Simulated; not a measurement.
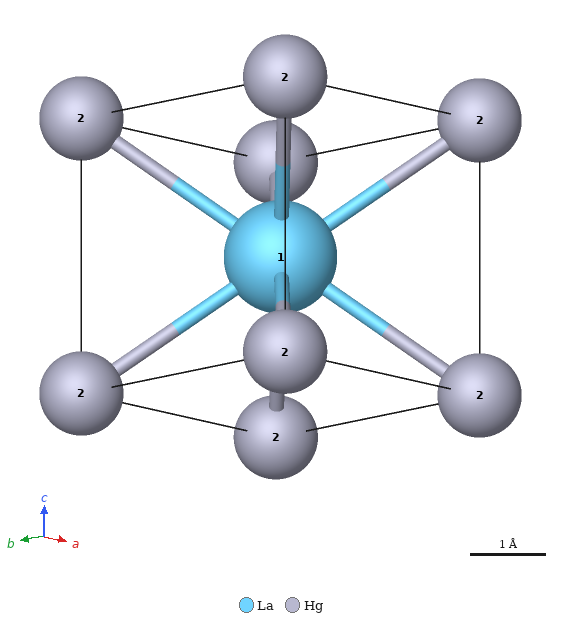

Figure 1. The input geometry (ball-and-stick view of the cell of the calculation, seen at an oblique angle; atoms are numbered from 1 in the order of the input). Near neighbours in the crystal (not all of them lie inside the picture): La has 8 Hg at 3.26 Å; Hg has 8 La at 3.26 Å.

## Elastic-constant calculation of LaHg

System: LaHg (Pm-3m, 2 atoms in the cell).
Method: DFT, PBEsol, PAW with the program's default frozen-core files, scalar-relativistic; elastic constants from stresses of strained cells, no spin polarisation.

The structure derives from an entry of the Crystallography Open Database. It belongs to a series of runs on one base structure; here: under 4 GPa. Figures and captions count atoms from 1; the log counts them from 0 in places.

Input
```yaml
crystal:
  lattice:
    - [3.7630222843, 0.0, 0.0]
    - [0.0, 3.7630222843, 0.0]
    - [0.0, 0.0, 3.7630222843]
  atoms:
    - { symbol: La, position: [0.5, 0.5, 0.5] }
    - { symbol: Hg, position: [0.0, 0.0, 0.0] }
kpoints:
  mp_grid: { grid: [12, 12, 12] }
scf:
  occupations: { method: fermi_dirac, width: 0.1 }
hamiltonian:
  xc: pbesol
  pseudopotentials: { kind: paw }
elastic:
  mode: relaxed_ion
  stencil: two_point
  amplitude: 0.005
```

Command:
```bash
dft run input.yaml --threads 1 --pin off --max-ram 3072MiB --backend cpu --events-out ev --progress --plain --runs-dir out
```

Output
```
Engine: dft, x86_64-unknown-linux-gnu
Pseudopotentials: kind: paw
Pseudopotential: La, paw, valence charge 11, recommended cutoff 420 eV (normal), La.paw
Pseudopotential: Hg, paw, valence charge 20, recommended cutoff 420 eV (normal), Hg.paw
Functional definition: PBEsol
  exchange = pbesol_x
  correlation = pbesol_c
Crystal: 2 atoms, lattice volume = 53.286 Å³
Basis set: ecut = 420 eV, 1021 PW (Γ), exchange–correlation on 54×54×54 points (8 copies of the dense FFT grid, shifted against one another)
Bands: 20, of which v1, the nominal top of the filled ones, is band 16 counted from 1 (15 counted from 0)
Symmetry: 48 space group operations
Space group: Pm-3m (ITA 221), of the structure as read, at distance tolerance 3.8e-5 Å
k-points: 84 of 1728
Non-local potential: La, projectors of the file, l = 0: 3, l = 1: 2, l = 2: 2, l = 3: 3
Non-local potential: Hg, projectors of the file, l = 0: 3, l = 1: 2, l = 2: 2, l = 3: 1
PAW form: soft (Blöchl's): semilocal exchange-correlation on the pseudo side does not see the compensation charge
PAW frozen core: La, regenerated for the run's functional, and the local potential with it (the file was generated under x = pbe(κ = 0.804, μ = 0.2195149727645171), c = pbe(β = 0.06672455060314922))
PAW frozen core: Hg, regenerated for the run's functional, and the local potential with it (the file was generated under x = pbe(κ = 0.804, μ = 0.2195149727645171), c = pbe(β = 0.06672455060314922))
PAW one-centre angular grid: La, 590 points (default); XC on 64 Gauss nodes
PAW one-centre angular grid: Hg, 590 points (default); XC on 64 Gauss nodes
Initial density: superposition of atomic densities (neutral atoms: chi_scale 0, normalization atom), corrected by the library's trained network
Initial wavefunctions: pseudopotential atomic-orbital guess
Functional: x = pbesol(κ = 0.804, μ = 0.12345679012345678), c = pbesol(β = 0.046)
SCF iter   1: F=—  HF=-19830.382970 eV  |F-HF|=—  |Δ(HF+E_count)|=         —  Δρ=2.90e-3  dr2=3.66e-3  ethr=1.77e-3  ⟨swp⟩=4.2  Hψ=6512  notcnv=0
preconditioner: auto → Kerker (q_TF=auto, 2.493 Å⁻¹)  [metal: Δε(μ)=0.004 eV  Ē_g=10.166 eV  σ=0.100 eV  W_gap=0.01  n_scr=18 (ndim 8)  ℏωp=23.3 eV  f_vac=0.000  D(μ)=2.38/eV (n_scr^D=18)]
SCF iter   2: F=—  HF=-19830.382001 eV  |F-HF|=—  |Δ(HF+E_count)|=   9.69e-4  Δρ=1.35e-3  dr2=7.12e-4  ethr=1.18e-5  ⟨swp⟩=2.4  Hψ=3487  notcnv=0
SCF iter   3: F=—  HF=-19830.381835 eV  |F-HF|=—  |Δ(HF+E_count)|=   1.66e-4  Δρ=4.08e-4  dr2=7.49e-5  ethr=2.30e-6  ⟨swp⟩=2.1  Hψ=2567  notcnv=0
SCF iter   4: F=—  HF=-19830.381819 eV  |F-HF|=—  |Δ(HF+E_count)|=   1.59e-5  Δρ=6.83e-5  dr2=2.00e-6  ethr=2.42e-7  ⟨swp⟩=2.3  Hψ=2885  notcnv=0
SCF iter   5: F=—  HF=-19830.381821 eV  |F-HF|=—  |Δ(HF+E_count)|=   1.80e-6  Δρ=1.67e-5  dr2=1.68e-7  ethr=6.45e-9  ⟨swp⟩=2.2  Hψ=3061  notcnv=0
SCF iter   6: F=—  HF=-19830.381821 eV  |F-HF|=—  |Δ(HF+E_count)|=   4.82e-9  Δρ=2.94e-6  dr2=5.07e-9  ethr=5.43e-10  ⟨swp⟩=2.0  Hψ=2482  notcnv=0
SCF iter   7: F=—  HF=-19830.381821 eV  |F-HF|=—  |Δ(HF+E_count)|=  1.96e-10  Δρ=4.50e-7  dr2=1.40e-10  ethr=1.63e-11  ⟨swp⟩=2.0  Hψ=3001  notcnv=0
SCF iter   8: F=—  HF=-19830.381821 eV  |F-HF|=—  |Δ(HF+E_count)|=  2.55e-11  Δρ=1.36e-7  dr2=9.47e-12  ethr=4.50e-13 (applied; sched 1.00e-12)  ⟨swp⟩=2.1  Hψ=3061  notcnv=0
SCF iter   9: F=—  HF=-19830.381821 eV  |F-HF|=—  |Δ(HF+E_count)|=  3.64e-12  Δρ=2.49e-8  dr2=3.05e-13  ethr=3.05e-14 (applied; sched 1.00e-12)  ⟨swp⟩=2.0  Hψ=2845  notcnv=0
SCF iter  10: F=-19830.381821 eV  HF=-19830.381821 eV  |F-HF|=0.00e0  |Δ(HF+E_count)|=  7.28e-12  Δρ=5.81e-9  dr2=1.86e-14  ethr=1.00e-12  ⟨swp⟩=5.0  Hψ=6188  notcnv=0
SCF 1 converged in 10 iterations: F = -19830.381821 eV  dr2 = 1.86e-14
  greatest PAW one-centre occupation: 1.000 electrons in one spin orbital (limit 2), on the Hg atom at site 1 (counted from 0), in its partial waves of l = 0
Crystal: 2 atoms, lattice volume = 53.019 Å³
Symmetry: 16 space group operations
k-points: 196 of 1728
Initial density: handed on by an earlier stage of this run
Initial wavefunctions: those handed on with the density
iter 1 solved again at ethr=1.83e-6 eV; its pass at ethr=3.10e-3 eV (dr2=5.67e-4 eV) is discarded
SCF iter   1: F=—  HF=-19830.375009 eV  |F-HF|=—  |Δ(HF+E_count)|=         —  Δρ=6.59e-4  dr2=5.37e-4  ethr=1.83e-6  ⟨swp⟩=2.1  Hψ=25823  notcnv=0
preconditioner: auto → Kerker (q_TF=auto, 2.495 Å⁻¹)  [metal: Δε(μ)=0.005 eV  Ē_g=10.181 eV  σ=0.100 eV  W_gap=0.01  n_scr=18 (ndim 8)  ℏωp=23.4 eV  f_vac=0.000  D(μ)=2.36/eV (n_scr^D=18)]
SCF iter   2: F=—  HF=-19830.374893 eV  |F-HF|=—  |Δ(HF+E_count)|=   1.16e-4  Δρ=3.48e-4  dr2=1.60e-4  ethr=1.73e-6  ⟨swp⟩=2.2  Hψ=5847  notcnv=0
SCF iter   3: F=—  HF=-19830.374842 eV  |F-HF|=—  |Δ(HF+E_count)|=   5.11e-5  Δρ=8.40e-5  dr2=9.29e-6  ethr=5.17e-7  ⟨swp⟩=2.5  Hψ=6043  notcnv=0
SCF iter   4: F=—  HF=-19830.374835 eV  |F-HF|=—  |Δ(HF+E_count)|=   6.83e-6  Δρ=2.19e-5  dr2=3.20e-7  ethr=3.00e-8  ⟨swp⟩=2.2  Hψ=6469  notcnv=0
SCF iter   5: F=—  HF=-19830.374836 eV  |F-HF|=—  |Δ(HF+E_count)|=   3.74e-7  Δρ=6.47e-6  dr2=2.04e-8  ethr=1.03e-9  ⟨swp⟩=2.1  Hψ=5997  notcnv=0
SCF iter   6: F=—  HF=-19830.374836 eV  |F-HF|=—  |Δ(HF+E_count)|=   3.51e-9  Δρ=1.15e-6  dr2=1.01e-9  ethr=6.59e-11  ⟨swp⟩=2.1  Hψ=6716  notcnv=0
SCF iter   7: F=—  HF=-19830.374836 eV  |F-HF|=—  |Δ(HF+E_count)|=  1.16e-10  Δρ=3.47e-7  dr2=8.35e-11  ethr=3.26e-12  ⟨swp⟩=2.3  Hψ=6312  notcnv=0
SCF iter   8: F=—  HF=-19830.374836 eV  |F-HF|=—  |Δ(HF+E_count)|=  1.09e-11  Δρ=5.92e-8  dr2=1.62e-12  ethr=2.69e-13 (applied; sched 1.00e-12)  ⟨swp⟩=2.0  Hψ=6065  notcnv=0
SCF iter   9: F=-19830.374836 eV  HF=-19830.374836 eV  |F-HF|=1.46e-11  |Δ(HF+E_count)|=  7.28e-12  Δρ=9.97e-9  dr2=5.28e-14  ethr=1.00e-12  ⟨swp⟩=5.7  Hψ=15643  notcnv=0
SCF 2 converged in 9 iterations: F = -19830.374836 eV  dr2 = 5.28e-14
Crystal: 2 atoms, lattice volume = 53.552 Å³
iter 1 solved again at ethr=1.57e-9 eV; its pass at ethr=3.10e-3 eV (dr2=4.87e-7 eV) is discarded
SCF iter   1: F=—  HF=-19830.388094 eV  |F-HF|=—  |Δ(HF+E_count)|=         —  Δρ=1.79e-4  dr2=4.91e-7  ethr=1.57e-9  ⟨swp⟩=2.2  Hψ=25225  notcnv=0
preconditioner: auto → Kerker (q_TF=auto, 2.491 Å⁻¹)  [metal: Δε(μ)=0.001 eV  Ē_g=10.167 eV  σ=0.100 eV  W_gap=0.00  n_scr=18 (ndim 8)  ℏωp=23.3 eV  f_vac=0.000  D(μ)=2.40/eV (n_scr^D=18)]
SCF iter   2: F=—  HF=-19830.388095 eV  |F-HF|=—  |Δ(HF+E_count)|=   5.82e-7  Δρ=9.08e-5  dr2=1.53e-7  ethr=1.57e-9  ⟨swp⟩=1.0  Hψ=3921  notcnv=0
SCF iter   3: F=—  HF=-19830.388097 eV  |F-HF|=—  |Δ(HF+E_count)|=   1.66e-6  Δρ=3.04e-6  dr2=3.71e-9  ethr=4.94e-10  ⟨swp⟩=1.4  Hψ=4114  notcnv=0
SCF iter   4: F=—  HF=-19830.388097 eV  |F-HF|=—  |Δ(HF+E_count)|=  3.27e-11  Δρ=4.05e-7  dr2=1.28e-10  ethr=1.20e-11  ⟨swp⟩=2.0  Hψ=6787  notcnv=0
SCF iter   5: F=—  HF=-19830.388097 eV  |F-HF|=—  |Δ(HF+E_count)|=  1.82e-11  Δρ=1.14e-7  dr2=5.66e-12  ethr=4.11e-13 (applied; sched 1.00e-12)  ⟨swp⟩=2.2  Hψ=6824  notcnv=0
SCF iter   6: F=—  HF=-19830.388097 eV  |F-HF|=—  |Δ(HF+E_count)|=  3.64e-12  Δρ=3.43e-8  dr2=7.32e-13  ethr=1.83e-14 (applied; sched 1.00e-12)  ⟨swp⟩=2.1  Hψ=6833  notcnv=0
SCF iter   7: F=-19830.388097 eV  HF=-19830.388097 eV  |F-HF|=3.64e-12  |Δ(HF+E_count)|=  3.64e-12  Δρ=7.05e-9  dr2=3.62e-14  ethr=1.00e-12  ⟨swp⟩=5.0  Hψ=14806  notcnv=0
SCF 3 converged in 7 iterations: F = -19830.388097 eV  dr2 = 3.62e-14
Crystal: 2 atoms, lattice volume = 53.285 Å³
Symmetry: 8 space group operations
k-points: 301 of 1728
iter 1 solved again at ethr=2.06e-7 eV; its pass at ethr=3.10e-3 eV (dr2=6.39e-5 eV) is discarded
SCF iter   1: F=—  HF=-19830.381683 eV  |F-HF|=—  |Δ(HF+E_count)|=         —  Δρ=1.46e-4  dr2=6.09e-6  ethr=2.06e-7  ⟨swp⟩=2.9  Hψ=41022  notcnv=0
preconditioner: auto → Kerker (q_TF=auto, 2.493 Å⁻¹)  [metal: Δε(μ)=0.002 eV  Ē_g=10.183 eV  σ=0.100 eV  W_gap=0.00  n_scr=18 (ndim 8)  ℏωp=23.3 eV  f_vac=0.000  D(μ)=2.38/eV (n_scr^D=18)]
SCF iter   2: F=—  HF=-19830.381676 eV  |F-HF|=—  |Δ(HF+E_count)|=   6.20e-6  Δρ=8.87e-5  dr2=2.33e-6  ethr=1.96e-8  ⟨swp⟩=1.8  Hψ=7399  notcnv=0
SCF iter   3: F=—  HF=-19830.381678 eV  |F-HF|=—  |Δ(HF+E_count)|=   1.50e-6  Δρ=8.65e-6  dr2=2.99e-8  ethr=7.52e-9  ⟨swp⟩=2.3  Hψ=10212  notcnv=0
SCF iter   4: F=—  HF=-19830.381678 eV  |F-HF|=—  |Δ(HF+E_count)|=   3.40e-9  Δρ=1.35e-6  dr2=8.71e-10  ethr=9.65e-11  ⟨swp⟩=2.2  Hψ=10696  notcnv=0
SCF iter   5: F=—  HF=-19830.381678 eV  |F-HF|=—  |Δ(HF+E_count)|=  2.29e-10  Δρ=3.94e-7  dr2=8.72e-11  ethr=2.81e-12  ⟨swp⟩=2.2  Hψ=9912  notcnv=0
SCF iter   6: F=—  HF=-19830.381678 eV  |F-HF|=—  |Δ(HF+E_count)|=  2.18e-11  Δρ=1.01e-7  dr2=3.63e-12  ethr=2.81e-13 (applied; sched 1.00e-12)  ⟨swp⟩=2.3  Hψ=10225  notcnv=0
SCF iter   7: F=—  HF=-19830.381678 eV  |F-HF|=—  |Δ(HF+E_count)|=  3.64e-12  Δρ=2.62e-8  dr2=2.21e-13  ethr=1.17e-14 (applied; sched 1.00e-12)  ⟨swp⟩=2.0  Hψ=10672  notcnv=0
SCF iter   8: F=-19830.381678 eV  HF=-19830.381678 eV  |F-HF|=3.64e-12  |Δ(HF+E_count)|=  7.28e-12  Δρ=3.26e-9  dr2=3.28e-15  ethr=1.00e-12  ⟨swp⟩=5.0  Hψ=22487  notcnv=0
SCF 4 converged in 8 iterations: F = -19830.381678 eV  dr2 = 3.28e-15
iter 1 solved again at ethr=4.11e-10 eV; its pass at ethr=3.10e-3 eV (dr2=1.27e-7 eV) is discarded
SCF iter   1: F=—  HF=-19830.381679 eV  |F-HF|=—  |Δ(HF+E_count)|=         —  Δρ=1.05e-4  dr2=1.29e-7  ethr=4.11e-10  ⟨swp⟩=2.8  Hψ=39880  notcnv=0
SCF iter   2: F=—  HF=-19830.381677 eV  |F-HF|=—  |Δ(HF+E_count)|=   1.28e-6  Δρ=5.31e-5  dr2=3.35e-8  ethr=4.11e-10  ⟨swp⟩=1.0  Hψ=6020  notcnv=0
SCF iter   3: F=—  HF=-19830.381678 eV  |F-HF|=—  |Δ(HF+E_count)|=   5.76e-7  Δρ=5.85e-7  dr2=1.89e-10  ethr=1.08e-10  ⟨swp⟩=1.2  Hψ=6075  notcnv=0
SCF iter   4: F=—  HF=-19830.381678 eV  |F-HF|=—  |Δ(HF+E_count)|=  9.82e-11  Δρ=2.79e-7  dr2=4.37e-11  ethr=6.11e-13 (applied; sched 1.00e-12)  ⟨swp⟩=2.4  Hψ=10138  notcnv=0
SCF iter   5: F=—  HF=-19830.381678 eV  |F-HF|=—  |Δ(HF+E_count)|=  1.09e-11  Δρ=5.09e-8  dr2=9.44e-13  ethr=1.41e-13 (applied; sched 1.00e-12)  ⟨swp⟩=2.4  Hψ=8917  notcnv=0
SCF iter   6: F=-19830.381678 eV  HF=-19830.381678 eV  |F-HF|=0.00e0  |Δ(HF+E_count)|=  7.28e-12  Δρ=1.10e-8  dr2=4.60e-14  ethr=1.00e-12  ⟨swp⟩=5.8  Hψ=24477  notcnv=0
SCF 5 converged in 6 iterations: F = -19830.381678 eV  dr2 = 4.60e-14
SCF converged after 10 iterations
Free energy (F): -19830.381821 eV
Harris-Foulkes:  -19830.381821 eV  (|F-HF|=0.00e0)
Internal energy: -19830.305817 eV  (E = F + TS)
E sigma→0 (E₀):  -19830.343819 eV
Entropy (-TS):   -0.076004 eV (-38.002 meV/atom)
Fermi energy:    14.767370 eV
--- Per-component energies (eV) ---
  E_band       = -409.009278
  E_kinetic    = 799.621394
  E_local      = -3159.705596  (includes V_loc(G=0)·N_el)
  E_nonlocal   = 170.591999
  E_hartree    = 1350.037085
  E_xc         = -359.645352
  E_vxc        = -412.064097  (∫ρ·V_xc dr)
  E_paw        = -15128.276066  (= ΣΔE_a)
  E_vpaw       = -507.528038  (= ΣTr[D̂ρ^β])
  E_aug_tail   = 0.000888  (compensation charges beyond the density's cutoff)
  E_ewald      = -3503.428330
  E_core_change = 0.498161  (= ΣΔE_core)
  E_smearing   = -0.076004  (= −TS)
  E_closure    = 0.000000  (closes the sum)
  Σ components = -19830.381821   (vs F -19830.381821, Δ=0.00e0)
--- Forces (eV/Å), atoms counted from 1 ---
  atom   1  La     0.00000000    -0.00000000     0.00000000
  atom   2  Hg    -0.00000000    -0.00000000    -0.00000000
  max |Σ_I F_I| component: 7.56e-30 eV/Å
--- Stress (GPa, compression-positive) ---
        3.986612      -0.000000       0.000000
        0.000000       3.986612       0.000000
        0.000000       0.000000       3.986612
  P = ⅓ Tr σ = 3.9866 GPa (39.866 kbar)
--- Band table (eV; the first three rows and the last of 84) ---
  k-point 0: bands = ["-100.7797", "-49.1396", "-49.1396", "-49.1396", "-18.1184", "-1.5071", "-1.5071", "-1.5071", "6.9336", "6.9336", "7.4602", "7.4602", "7.4602", "7.4689", "14.7205", "14.7205", "16.3854", "16.3854", "16.3854", "16.4976"]
  k-point 1: bands = ["-100.7797", "-49.1397", "-49.1396", "-49.1396", "-18.1137", "-1.5744", "-1.5038", "-1.5038", "6.9431", "6.9750", "7.4604", "7.4604", "7.4630", "7.5921", "14.7059", "14.7659", "16.3132", "16.3720", "16.3720", "16.4928"]
  k-point 2: bands = ["-100.7797", "-49.1400", "-49.1395", "-49.1395", "-18.1009", "-1.7519", "-1.4948", "-1.4948", "6.9692", "7.0874", "7.4615", "7.4615", "7.4710", "7.9427", "14.6652", "14.7637", "16.1435", "16.3174", "16.3174", "16.4799"]
  k-point 83: bands = ["-100.7796", "-49.1412", "-49.1412", "-49.1412", "-17.9208", "-2.1260", "-2.1260", "-2.1260", "7.4605", "7.4605", "7.4605", "7.8618", "7.8618", "11.9874", "12.3750", "12.3750", "12.3750", "16.5502", "16.5502", "16.5502"]
--- Elastic constants: 2 strain directions × 2 members + reference (group order 48) ---
  dense FFT box of the reference and of every strained cell: 27×27×27
  strains applied: 11, 23; error gains: componentwise 1.00 (the most a stress slope's error grows in a printed constant), spectral 1.73 (1 for all six strains in a standard setting)
  C = ∂σ_k/∂η_j (tension-positive GPa; Voigt order 11 22 33 23 13 12):
        85.240     69.511     69.511     -0.000     -0.000     -0.000
        69.511     85.240     69.511     -0.000     -0.000     -0.000
        69.511     69.511     85.240     -0.000     -0.000     -0.000
         0.000     -0.000      0.000     32.449      0.000      0.000
        -0.000     -0.000      0.000     -0.000     32.449      0.000
        -0.000      0.000      0.000      0.000     -0.000     32.449
  reference stress σ⁰ (GPa):     -3.987     -3.987     -3.987     -0.000     -0.000      0.000
  C* (energy form; C + prestress term) asymmetry max|C*_kj − C*_jk| = 5.684e-14 GPa — a small one proves nothing (zero by symmetry where the batch's group is 432, −43m or m−3m); a large one is finite-difference/SCF noise where every solve meets its electron count
  moduli (Voigt/Reuss/Hill, GPa): K = 74.75/74.75/74.75   G = 22.62/14.42/18.52   E = 51.31   ν = 0.386
  mechanically stable: yes (min eigenvalue of sym C = 15.73 GPa)
  strain η (Voigt 11):  stress-route row diagonal C_11 = 85.24 GPa, energy-path curvature d²(F+E_count+ΔE)/dδ²/Ω₀ = 85.20 GPa
         δ    σ_11 (GPa)             F (eV)   n_scf  n_hpsi   n_pw
    -5.000e-3      -4.4162      -19830.3748356       9   89073   1064   relax 0 steps, max|allowed force component| 3.94e-31 eV/Å
     5.000e-3      -3.5638      -19830.3880966       7   72660   1064   relax 0 steps, max|allowed force component| 3.81e-29 eV/Å
  strain η (Voigt 23):  stress-route row diagonal C_44 = 32.45 GPa, energy-path curvature d²(F+E_count+ΔE)/dδ²/Ω₀ = 34.42 GPa
         δ    σ_23 (GPa)             F (eV)   n_scf  n_hpsi   n_pw
    -5.000e-3      -0.1622      -19830.3816778       8  128851   1064   relax 0 steps, max|allowed force component| 2.74e-29 eV/Å
     5.000e-3       0.1622      -19830.3816778       6  101747   1064   relax 0 steps, max|allowed force component| 1.26e-29 eV/Å
```

Key numbers

| quantity | value |
| --- | --- |
| outcome | converged |
| space group (tolerance 0.01 Å) | Pm-3m (221) |
| electrons treated | 31 |
| free energy | −19830.3818 eV |
| Fermi energy | 14.767 eV |
| pressure | 3.99 GPa |
| largest force (length of the vector) | under 0.001 eV/Å |
| hardware | 1 thread of Intel Xeon (Sapphire Rapids), 64 GiB of memory available, shared host |
| wall time | 47 s |
| peak memory | 0.59 GiB |

Notes

Spin–orbit coupling is left out, which matters for Hg.
